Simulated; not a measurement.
# Collinear magnetic orders of hypothetical KMnS2

Does hypothetical KMnS2 prefer parallel or opposed moments?

Calculated with an electronic-structure code; LDA with U = 4 eV on Mn d; plane-wave spin-polarised DFT, collinear, default PAW files, relaxation of atoms and cell.

## 1. The starting structure

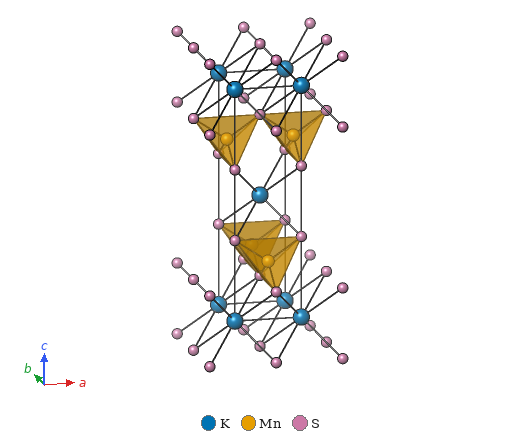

The cell as given, slightly off an axis (potassium blue, manganese orange, sulfur pink). This picture shows the conventional cell, with its axes. Some periodic images of atoms are drawn too.

## 2. A first, coarse relaxation

Lattice and positions are set free, within the symmetry that the program keeps.

Input file input.yaml:

```yaml
crystal:
  lattice:
    - [-1.91703, 1.91703, 6.700895]
    - [1.91703, -1.91703, 6.700895]
    - [1.91703, 1.91703, -6.700895]
  atoms:
    - { symbol: K, position: [0.0, 0.0, 0.0] }
    - { symbol: Mn, position: [0.25, 0.75, 0.5], spin: 4.5 }
    - { symbol: S, position: [0.652579, 0.652579, 0.0] }
    - { symbol: S, position: [0.347421, 0.347421, 0.0] }
magnetization:
  spin_polarized: true
kpoints:
  mp_grid: { grid: [6, 6, 6] }
hamiltonian:
  xc: lda
  hubbard: { sites: [{ species: Mn, l: d, u_eff: 4.0 }] }
scf:
  occupations: { method: fermi_dirac, width: 0.1 }
  lower_state_search: "off"
relax:
  adjacent_minimum: "off"
  f_tol: 0.05
  max_steps: 40
  cell: { stress_tol: 0.5 }
```

Launch:

```bash
$ dft run input.yaml --threads 2 --pin off --max-ram 5120MiB --backend cpu --events-out ev --progress --plain --runs-dir out
```

Numbers of over 12 decimals in the logs are rounded to 6 here.

The program printed:

```text
basis.fft_grid_basis auto: the FFT boxes are laid along the combinations [[1, 0, 1], [0, 1, 1], [0, 0, 1]] of the cell's own vectors, 3.834, 3.834 and 7.229 Å long. The dense box has 27×27×50 points. Along the cell's own vectors, as sized, it would have 50×50×50, 3.43 times as many. Of the 8 symmetry operations that the crystal satisfies within crystal.symmetry.tolerance (time reversal apart; of a slab, those that ke [...]
K: projections on atomic orbitals take those of the free atom [Ne] 3s2 3p6 4s1, of charge +0.00 (hamiltonian.pseudopotentials.projection_atoms); the dataset's partial waves leave at most 2.3e-7 of an orbital's norm unspanned inside its sphere
Mn: projections on atomic orbitals take those of the free atom [Ne] 3s2 3p6 3d5 4s2, of charge +0.00 (hamiltonian.pseudopotentials.projection_atoms); the dataset's partial waves leave at most 9.0e-7 of an orbital's norm unspanned inside its sphere
S: projections on atomic orbitals take those of the free atom [Ne] 3s2 3p4, of charge +0.00 (hamiltonian.pseudopotentials.projection_atoms); the dataset's partial waves leave at most 1.6e-7 of an orbital's norm unspanned inside its sphere
Engine: dft, aarch64-unknown-linux-gnu
Pseudopotentials: kind: paw
Pseudopotential: K, paw, valence charge 9, recommended cutoff 420 eV (normal), K.paw
Pseudopotential: Mn, paw, valence charge 15, recommended cutoff 420 eV (normal), Mn.paw
Pseudopotential: S, paw, valence charge 6, recommended cutoff 420 eV (normal), S.paw
Functional definition: SPW92
  exchange = slater_x
  correlation = pw_c
Crystal: 4 atoms, lattice volume = 98.503 Å³
Basis set: ecut = 420 eV, 1915 PW (Γ), FFT grids on a1+a3, a2+a3, a3
Bands: 25, of which v1, the nominal top of the filled ones, is band 18 counted from 1 (17 counted from 0)
Symmetry: 8 space group operations
Space group: I-4m2 (ITA 119), of the structure as read, at distance tolerance 4.6e-5 Å
Magnetic group: BNS 119.315 (UNI 975), of the structure as read, at distance tolerance 4.6e-5 Å
k-points: 30 of 216 (time reversal used)
Non-local potential: K, projectors of the file, l = 0: 3, l = 1: 2, l = 2: 2
Non-local potential: Mn, projectors of the file, l = 0: 3, l = 1: 2, l = 2: 3, l = 3: 1
Non-local potential: S, projectors of the file, l = 0: 2, l = 1: 2, l = 2: 2
PAW form: soft (Blöchl's): semilocal exchange-correlation on the pseudo side does not see the compensation charge
PAW frozen core: K, regenerated for the run's functional, and the local potential with it (the file was generated under x = pbe(κ = 0.804, μ = 0.219515), c = pbe(β = 0.066725))
PAW frozen core: Mn, regenerated for the run's functional, and the local potential with it (the file was generated under x = pbe(κ = 0.804, μ = 0.219515), c = pbe(β = 0.066725))
PAW frozen core: S, regenerated for the run's functional, and the local potential with it (the file was generated under x = pbe(κ = 0.804, μ = 0.219515), c = pbe(β = 0.066725))
PAW one-centre angular grid: K, 110 points (default); XC on 64 Gauss nodes
PAW one-centre angular grid: Mn, 590 points (default); XC on 64 Gauss nodes
PAW one-centre angular grid: S, 110 points (default); XC on 64 Gauss nodes
Initial density: superposition of atomic densities (chi_scale 0.1, normalization cell, long waves kept (reshape's long-wave potential 0.09 eV rms))
Starting moments: Σ|m| = 4.5 μB on 1 of 4 sites
Initial wavefunctions: pseudopotential atomic-orbital guess
Functional: x = slater, c = lda
SCF iter   1: F=—  HF=-7078.224698 eV  |F-HF|=—  |Δ(HF+E_count)|=         —  Δρ=2.36e-2 (↑2.36e-2 ↓1.60e-2)  dr2=2.24e0  dr2_m=8.62e-2  M=4.059 μB ∫|m|=4.874 μB  β_m=0.30  ethr=3.10e-3  ⟨swp⟩=7.9  Hψ=7350  notcnv=0
[...]
SCF 1 converged in 11 iterations: F = -7077.485820 eV  dr2 = 3.85e-8
[...]
relax step   1: F+E_penalty+E_count = -7077.48581994 eV  Δ(F+E_penalty+E_count) = +0.000e0 eV  max|allowed force component| = 4.881e-1 eV/Å  Δτ_max = 0.0000 Å  P = -1.975 GPa  Ω = 98.503 Å³  (11 SCF iters, dr2 threshold 1.00e-7 eV, accepted)
[...]
relax step   2: F+E_penalty+E_count = -7077.61976652 eV  Δ(F+E_penalty+E_count) = -1.339e-1 eV  max|allowed force component| = 1.709e-1 eV/Å  Δτ_max = 0.1063 Å  P = -0.958 GPa  Ω = 91.919 Å³  energy of the carried Pulay correction = +5.820e-4 eV  (8 SCF iters, dr2 threshold 4.00e-7 eV, accepted)
[...]
relax step   4: F+E_penalty+E_count = -7077.64194381 eV  Δ(F+E_penalty+E_count) = -3.610e-3 eV  max|allowed force component| = 8.826e-3 eV/Å  Δτ_max = 0.0208 Å  P = +0.042 GPa  Ω = 88.490 Å³  energy of the carried Pulay correction = +9.015e-4 eV  (7 SCF iters, dr2 threshold 4.00e-7 eV, accepted)
[...]
relax step   5: F+E_penalty+E_count = -7077.64117289 eV  Δ(F+E_penalty+E_count) = +7.709e-4 eV  max|allowed force component| = 8.895e-3 eV/Å  Δτ_max = 0.0000 Å  P = +0.040 GPa  Ω = 88.490 Å³  stress off target by 1.80e-1 GPa  SCF on the basis re-selected at this cell (its energy is not comparable with the rows above)  (5 SCF iters)
basis re-selected at this cell: Δ(F+E_penalty+E_count) = +7.709e-4 eV, ΔP = -0.002 GPa vs the last step (what re-selecting the basis moved, of the pressure what is left beyond the Pulay correction that the steps carried, after the strain that the cell walked since its last selection, with what the two solves' SCF thresholds leave and, on support functions, any second-order correction that the steps lacked; it is no measure of the basis error at this ecutwfc). The dense FFT grid was sized anew with the basis: this SCF ran on 25×25×48 points, the steps before it on 27×27×50, so part of this shift can come from that change (see relax.cell in the input reference). [rest of the remark cut]
SCF converged after 5 iterations
Magnetization: 4.0051 μB (20.0026 up, 15.9974 down)
Absolute magnetization: 4.8913 μB (∫|ρ↑−ρ↓|, with the PAW one-centre terms)
Spin contamination: 0.5121 ħ² per cell (⟨S²⟩ above its minimum at these occupations)
Per-site moments (μB) at R_I (Å): [(0.00684258, 1.315869), (3.938706, 0.959235), (-0.168354, 0.959235), (-0.168354, 0.959235)]
Free energy (F): -7077.641173 eV
Harris-Foulkes:  -7077.641173 eV  (|F-HF|=1.13e-9)
Internal energy: -7077.581255 eV  (E = F + TS)
E sigma→0 (E₀):  -7077.611214 eV
Entropy (-TS):   -0.059918 eV (-14.980 meV/atom)
Fermi energy:    5.772712 eV
--- Per-component energies (eV) ---
  E_band       = -457.463276
  E_kinetic    = 767.278174
  E_local      = -3631.063642  (includes V_loc(G=0)·N_el)
  E_nonlocal   = 326.987066
  E_hartree    = 1456.378314
  E_xc         = -436.343255
  E_vxc        = -481.639441  (∫ρ·V_xc dr)
  E_hubbard    = 1.207711  (on-site DFT+U / exact-exchange correction)
  E_vhub       = -8.228978  (the Hubbard potential's part of the band-sum identity)
  E_paw        = -3125.599876  (= ΣΔE_a)
  E_vpaw       = -343.552838  (= ΣTr[D̂ρ^β])
  E_aug_tail   = -0.000009  (compensation charges beyond the density's cutoff)
  E_ewald      = -2437.373585
  E_core_change = 0.947848  (= ΣΔE_core)
  E_smearing   = -0.059918  (= −TS)
  E_closure    = -0.000000  (closes the sum)
  Σ components = -7077.641173   (vs F -7077.641173, Δ=0.00e0)
--- Forces (eV/Å), atoms counted from 1 ---
  atom   1  K     -0.00000000     0.00000000     0.00000000
  atom   2  Mn    -0.00000000    -0.00000000     0.00000000
  atom   3  S      0.00000000     0.00000000    -0.00889486
  atom   4  S     -0.00000000     0.00000000     0.00889486
  max |Σ_I F_I| component: 6.18e-18 eV/Å
--- Stress (GPa, compression-positive) ---
       -0.030103       0.000000      -0.000000
        0.000000      -0.030103       0.000000
       -0.000000       0.000000       0.179679
  P = ⅓ Tr σ = 0.0398 GPa (0.398 kbar)
Occupation matrices written to <dir>
--- Relaxed structure (4 steps of the walk, 4 accepted, 1 SCFs on fresh bases) ---
  F+E_penalty+E_count = -7077.64117289 eV   max|allowed force component| = 8.895e-3 eV/Å   (the final SCF, on the basis selected at the relaxed cell)
  cell:  # Å, volume = 88.4898 Å³
    - [-1.839873, 1.839873, 6.535178]
    - [1.839873, -1.839873, 6.535178]
    - [1.839873, 1.839873, -6.535178]
  atoms:
    - { symbol: K, position: [0, 0, 0] }
    - { symbol: Mn, position: [0.250000, 0.75, 0.5] }
    - { symbol: S, position: [0.641195, 0.641195, 0] }
    - { symbol: S, position: [0.358805, 0.358805, 0] }
```

The job ended after 27 s (2 threads of Arm Neoverse V2, shared host; peak memory 0.45 GiB; 52 s of CPU time).

Relaxation path:

| step | energy less that of the first step (eV) | largest force component (eV/Å) | pressure (GPa) | volume (Å³) |
| --- | --- | --- | --- | --- |
| 1 | 0.0000 | 0.4881 | -1.97 | 98.50 |
| 2 | -0.1339 | 0.1709 | -0.96 | 91.92 |
| 3 | -0.1525 | 0.0849 | 0.34 | 87.46 |
| 4 | -0.1561 | 0.0088 | 0.04 | 88.49 |
| 5* | -0.1554 | 0.0089 | 0.04 | 88.49 |

Relaxation steps marked * repeat the geometry before them on a plane-wave basis chosen anew for their cell, so energy and pressure can jump there.

Forces are held to the 8 operations that the run works with; a distortion that breaks them can't arise in this run.

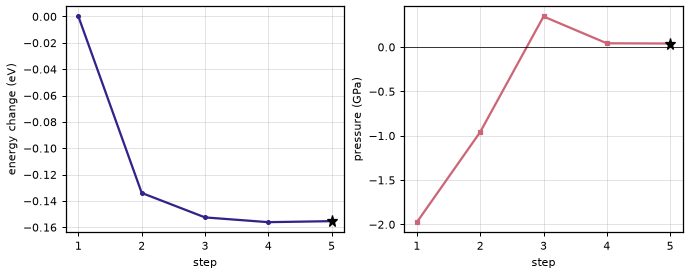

Energy and pressure along the relaxation. Stars mark steps on a basis chosen anew.

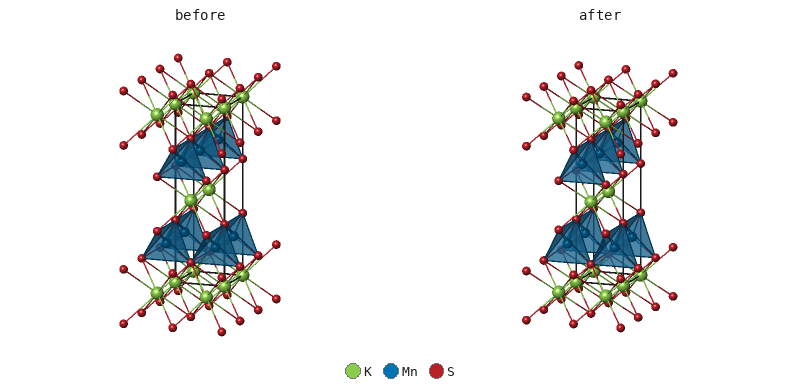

Before and after, at one scale.

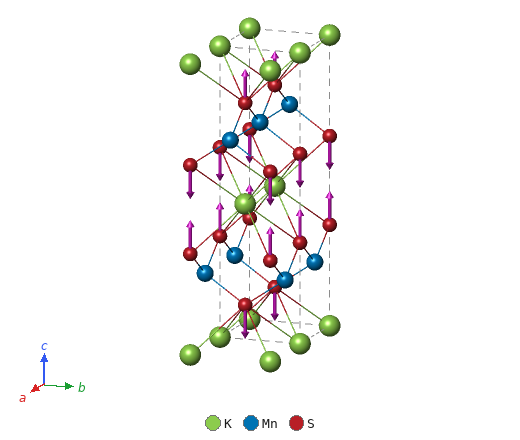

Displacements in the relaxation, exaggerated, measured against the changing cell; the longest in the cell stands for 0.15 Å. 2×1×1 conventional cells are drawn. Some periodic images of atoms are drawn too.

| conventional cell, symmetrised | before | after | change |
| --- | --- | --- | --- |
| a (Å) | 3.834 | 3.680 | -4.0 % |
| b (Å) | 3.834 | 3.680 | -4.0 % |
| c (Å) | 13.402 | 13.070 | -2.5 % |
| volume (Å³/atom) | 24.63 | 22.12 | -10.2 % |

The atoms that moved most (Å, as changes of fractional coordinates times the final cell):

| atom | dx | dy | dz | length |
| --- | --- | --- | --- | --- |
| S4 | 0.000 | 0.000 | 0.149 | 0.149 |
| S3 | 0.000 | 0.000 | -0.149 | 0.149 |

The relaxed structure:

```cif
data_structure
_symmetry_space_group_name_H-M 'P 1'
_symmetry_Int_Tables_number 1
_cell_length_a 7.0341
_cell_length_b 7.0341
_cell_length_c 7.0341
_cell_angle_alpha 149.674
_cell_angle_beta 149.674
_cell_angle_gamma 43.420
_cell_volume 88.49
loop_
_atom_site_label
_atom_site_type_symbol
_atom_site_fract_x
_atom_site_fract_y
_atom_site_fract_z
_atom_site_occupancy
K1 K 0.00000 0.00000 0.00000 1
Mn2 Mn 0.25000 0.75000 0.50000 1
S3 S 0.64119 0.64119 0.00000 1
S4 S 0.35881 0.35881 0.00000 1
```

The relaxation ends with a largest force component of 0.0089 eV/Å and a pressure of 0.04 GPa.

## 3. Relaxation

This relaxation starts from the cell in which the run before ended, with a plane-wave basis chosen for that cell.

input.yaml, the sections that differ from step 2:

```yaml
crystal:
  lattice:
    - [-1.83987337, 1.83987337, 6.53517771]
    - [1.83987337, -1.83987337, 6.53517771]
    - [1.83987337, 1.83987337, -6.53517771]
  atoms:
    - { symbol: K, position: [0.0, 0.0, 0.0] }
    - { symbol: Mn, position: [0.25, 0.75, 0.5], spin: 4.5 }
    - { symbol: S, position: [0.64119469, 0.64119469, 0.0] }
    - { symbol: S, position: [0.35880531, 0.35880531, 0.0] }
kpoints:
  mp_grid: { grid: [10, 10, 10] }
relax:
  adjacent_minimum: "off"
  f_tol: 0.01
  max_steps: 60
  cell: {}
# magnetization, hamiltonian, scf: as in step 2
```

The program printed:

```text
[...]
Crystal: 4 atoms, lattice volume = 88.490 Å³
Basis set: ecut = 420 eV, 1737 PW (Γ), FFT grids on a1+a3, a2+a3, a3
Bands: 25, of which v1, the nominal top of the filled ones, is band 18 counted from 1 (17 counted from 0)
Symmetry: 8 space group operations
[...]
k-points: 102 of 1000 (time reversal used)
[...]
Starting moments: Σ|m| = 4.5 μB on 1 of 4 sites
[...]
SCF iter   1: F=—  HF=-7078.497988 eV  |F-HF|=—  |Δ(HF+E_count)|=         —  Δρ=2.38e-2 (↑2.38e-2 ↓1.74e-2)  dr2=2.64e0  dr2_m=8.68e-2  M=4.093 μB ∫|m|=4.860 μB  β_m=0.30  ethr=3.10e-3  ⟨swp⟩=7.3  Hψ=24701  notcnv=0
[...]
SCF iter  11: F=-7077.649988 eV  HF=-7077.649988 eV  |F-HF|=4.41e-8  |Δ(HF+E_count)|=   2.43e-8  Δρ=4.95e-6 (↑4.95e-6 ↓3.07e-6)  dr2=5.50e-8  dr2_m=1.30e-9  M=4.003 μB ∫|m|=4.901 μB  ethr=2.78e-10  ⟨swp⟩=3.6  Hψ=13445  notcnv=0
SCF 1 converged in 11 iterations: F = -7077.649988 eV  dr2 = 5.50e-8
[...]
relax step   1: F+E_penalty+E_count = -7077.64998800 eV  Δ(F+E_penalty+E_count) = +0.000e0 eV  max|allowed force component| = 2.477e-3 eV/Å  Δτ_max = 0.0000 Å  P = +0.023 GPa  Ω = 88.490 Å³  (11 SCF iters, dr2 threshold 1.00e-7 eV, accepted)
[...]
relax step   2: F+E_penalty+E_count = -7077.65035041 eV  Δ(F+E_penalty+E_count) = -3.624e-4 eV  max|allowed force component| = 7.462e-3 eV/Å  Δτ_max = 0.0013 Å  P = +0.011 GPa  Ω = 88.524 Å³  energy of the carried Pulay correction = -3.404e-6 eV  (6 SCF iters, dr2 threshold 1.03e-7 eV, accepted)
[...]
relax step   4: F+E_penalty+E_count = -7077.65074608 eV  Δ(F+E_penalty+E_count) = -2.692e-6 eV  max|allowed force component| = 1.501e-3 eV/Å  Δτ_max = 0.0000 Å  P = +0.016 GPa  Ω = 88.442 Å³  stress off target by 1.66e-2 GPa  SCF on the basis re-selected at this cell (its energy is not comparable with the rows above)  (6 SCF iters)
basis re-selected at this cell: Δ(F+E_penalty+E_count) = -2.692e-6 eV, ΔP = +0.000 GPa vs the last step (what re-selecting the basis moved, of the pressure what is left beyond the Pulay correction that the steps carried, after the strain that the cell walked since its last selection, with what the two solves' SCF thresholds leave and, on support functions, any second-order correction that the steps lacked; it is no m [...]
SCF converged after 6 iterations
Magnetization: 4.0047 μB (20.0023 up, 15.9977 down)
Absolute magnetization: 4.9018 μB (∫|ρ↑−ρ↓|, with the PAW one-centre terms)
[...]
Per-site moments (μB) at R_I (Å): [(0.00695689, 1.315961), (3.942901, 0.959471), (-0.170583, 0.959471), (-0.170583, 0.959471)]
Free energy (F): -7077.650746 eV
[...]
Internal energy: -7077.599115 eV  (E = F + TS)
E sigma→0 (E₀):  -7077.624930 eV
Entropy (-TS):   -0.051632 eV (-12.908 meV/atom)
Fermi energy:    5.791800 eV
[...]
--- Forces (eV/Å), atoms counted from 1 ---
  atom   1  K     -0.00000000     0.00000000    -0.00000000
  atom   2  Mn    -0.00000000     0.00000000     0.00000000
  atom   3  S      0.00000000     0.00000000    -0.00150130
  atom   4  S     -0.00000000     0.00000000     0.00150130
  max |Σ_I F_I| component: 7.91e-18 eV/Å
--- Stress (GPa, compression-positive) ---
        0.016582       0.000000      -0.000000
        0.000000       0.016582       0.000000
       -0.000000       0.000000       0.016322
  P = ⅓ Tr σ = 0.0165 GPa (0.165 kbar)
Occupation matrices written to <dir>
--- Relaxed structure (3 steps of the walk, 3 accepted, 1 SCFs on fresh bases) ---
[...]
cell:  # Å, volume = 88.4424 Å³
    - [-1.830166, 1.830166, 6.601147]
    - [1.830166, -1.830166, 6.601147]
    - [1.830166, 1.830166, -6.601147]
  atoms:
    - { symbol: K, position: [0, 0, 0] }
    - { symbol: Mn, position: [0.25, 0.750000, 0.500000] }
    - { symbol: S, position: [0.641267, 0.641267, 0] }
    - { symbol: S, position: [0.358733, 0.358733, 0] }
```

Wall time 61 s (2 threads); peak memory 0.67 GiB; 2 min of CPU time.

The steps of the relaxation:

| step | energy less that of the first step (eV) | largest force component (eV/Å) | pressure (GPa) | volume (Å³) |
| --- | --- | --- | --- | --- |
| 1 | 0.0000 | 0.0025 | 0.02 | 88.49 |
| 2 | -0.0004 | 0.0075 | 0.01 | 88.52 |
| 3 | -0.0008 | 0.0015 | 0.02 | 88.44 |
| 4* | -0.0008 | 0.0015 | 0.02 | 88.44 |

Relaxation steps marked * repeat the geometry before them on a plane-wave basis chosen anew for their cell, so energy and pressure can jump there.

Forces are held to the 8 operations that the run works with; a distortion that breaks them can't arise in this run.

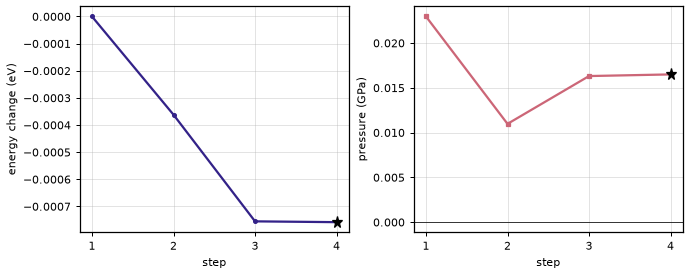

Energy and pressure along the relaxation. Stars mark steps on a basis chosen anew.

| conventional cell, symmetrised | before | after | change |
| --- | --- | --- | --- |
| a (Å) | 3.680 | 3.660 | -0.5 % |
| b (Å) | 3.680 | 3.660 | -0.5 % |
| c (Å) | 13.070 | 13.202 | +1.0 % |
| volume (Å³/atom) | 22.12 | 22.11 | -0.1 % |

## 4. Run 1 (ferro +)

The first start has every moment pointing the same way.

input.yaml, the sections that differ from step 3:

```yaml
crystal:
  lattice:
    - [-1.83016643, 1.83016643, 6.60114713]
    - [1.83016643, -1.83016643, 6.60114713]
    - [1.83016643, 1.83016643, -6.60114713]
  atoms:
    - { symbol: K, position: [0.0, 0.0, 0.0] }
    - { symbol: Mn, position: [0.25, 0.75, 0.5], spin: 4.5 }
    - { symbol: S, position: [0.64126724, 0.64126724, 0.0] }
    - { symbol: S, position: [0.35873276, 0.35873276, 0.0] }
scf:
  occupations: { method: fermi_dirac, width: 0.1 }
checkpoint:
  write: ground.run
  compress: false
  write_wavefunctions: false
  write_every: 100000
# magnetization, kpoints, hamiltonian: as in step 3
# relax: removed
```

The program printed:

```text
[...]
Crystal: 4 atoms, lattice volume = 88.442 Å³
Basis set: ecut = 420 eV, 1723 PW (Γ), FFT grids on a1+a3, a2+a3, a3
Bands: 25, of which v1, the nominal top of the filled ones, is band 18 counted from 1 (17 counted from 0)
Symmetry: 8 space group operations
[...]
k-points: 102 of 1000 (time reversal used)
[...]
Starting moments: Σ|m| = 4.5 μB on 1 of 4 sites
[...]
SCF iter   1: F=—  HF=-7078.288155 eV  |F-HF|=—  |Δ(HF+E_count)|=         —  Δρ=2.17e-2 (↑2.17e-2 ↓2.11e-2)  dr2=2.77e0  dr2_m=9.34e-2  M=4.137 μB ∫|m|=4.808 μB  β_m=1.00  ethr=3.10e-3  ⟨swp⟩=7.2  Hψ=24692  notcnv=0
[...]
SCF iter  11: F=—  HF=-7077.650446 eV  |F-HF|=—  |Δ(HF+E_count)|=   2.53e-4  Δρ=4.64e-4 (↑4.39e-4 ↓4.64e-4)  dr2=1.98e-6  dr2_m=1.65e-4  M=4.005 μB ∫|m|=4.908 μB  β_m=0.30  ethr=4.50e-8  ⟨swp⟩=2.0  Hψ=8384  notcnv=0  defer=267
[...]
spin-set hold released at iteration 11 (site moments contracting): the magnetisation degrees of freedom join the quasi-Newton model from the next iteration; the mixer history was flushed
SCF iter  12: F=—  HF=-7077.650583 eV  |F-HF|=—  |Δ(HF+E_count)|=   1.37e-4  Δρ=3.75e-4 (↑3.43e-4 ↓3.75e-4)  dr2=3.84e-6  dr2_m=1.05e-4  M=4.005 μB ∫|m|=4.907 μB  β_m=0.65  ethr=5.50e-9  ⟨swp⟩=2.0  Hψ=8475  notcnv=0  defer=267
[...]
SCF iter  18: F=-7077.650746 eV  HF=-7077.650746 eV  |F-HF|=1.37e-10  |Δ(HF+E_count)|=   3.72e-9  Δρ=4.38e-7 (↑4.38e-7 ↓3.18e-7)  dr2=4.27e-10  dr2_m=4.20e-11  M=4.005 μB ∫|m|=4.902 μB  ethr=5.37e-11  ⟨swp⟩=1.0  Hψ=12845  notcnv=0
SCF 1 converged in 18 iterations: F = -7077.650746 eV  dr2 = 4.27e-10
[...]
SCF converged after 18 iterations
an eigenvalue changed by more than its tolerance at an iteration that met the thresholds in force, so the SCF went on 1 time: the last check found none over its tolerance
Magnetization: 4.0047 μB (20.0023 up, 15.9977 down)
Absolute magnetization: 4.9018 μB (∫|ρ↑−ρ↓|, with the PAW one-centre terms)
[...]
Per-site moments (μB) at R_I (Å): [(0.0069569, 1.315961), (3.942900, 0.959471), (-0.170583, 0.959471), (-0.170583, 0.959471)]
Free energy (F): -7077.650746 eV
[...]
Internal energy: -7077.599115 eV  (E = F + TS)
E sigma→0 (E₀):  -7077.624930 eV
Entropy (-TS):   -0.051632 eV (-12.908 meV/atom)
Fermi energy:    5.791802 eV
[...]
Occupation matrices written to <dir>
```

Elapsed: 29 s, on 2 threads; peak memory 0.64 GiB; 57 s of CPU time.

Reading the cycles: dr2 is the Hartree energy of the density residual (eV), the measure of convergence; HF is the Harris–Foulkes estimate of the energy, which meets the free energy F at convergence.

Site moment by atom:

| atom | site moment (μB) |
| --- | --- |
| K1 | 0.01 |
| Mn2 | 3.94 |
| S3 | -0.17 |
| S4 | -0.17 |

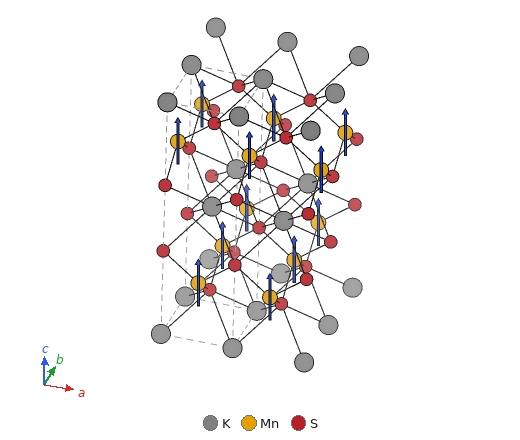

Site moment as arrows, the longest 3.94 μB. Up and down stand for the sign. Arrows give size and sign along the axis of quantisation, drawn up and down the page. 2×2×1 conventional cells are drawn. Some periodic images of atoms are drawn too.

The run ends ferromagnetic, with moments up to 3.94 μB.

(Continued in part 2 of 2.)

[Logs and program files are shortened in this print: banners, set-up blocks, solver, clock and traceback lines can be left out without a mark of their own.]

[Logs are printed without paths, hosts, clocks, repeated set-up lines and the standing remarks that a program may print on its own settings, such as how far it seeks lower states.]

[Hosts, paths, dates, database ids (printed as entryN), source tags and the programs' standing remarks are cut or masked in the printed files.]

[Where a cell is said to come from a database of computed structures, the database is the Materials Project.]
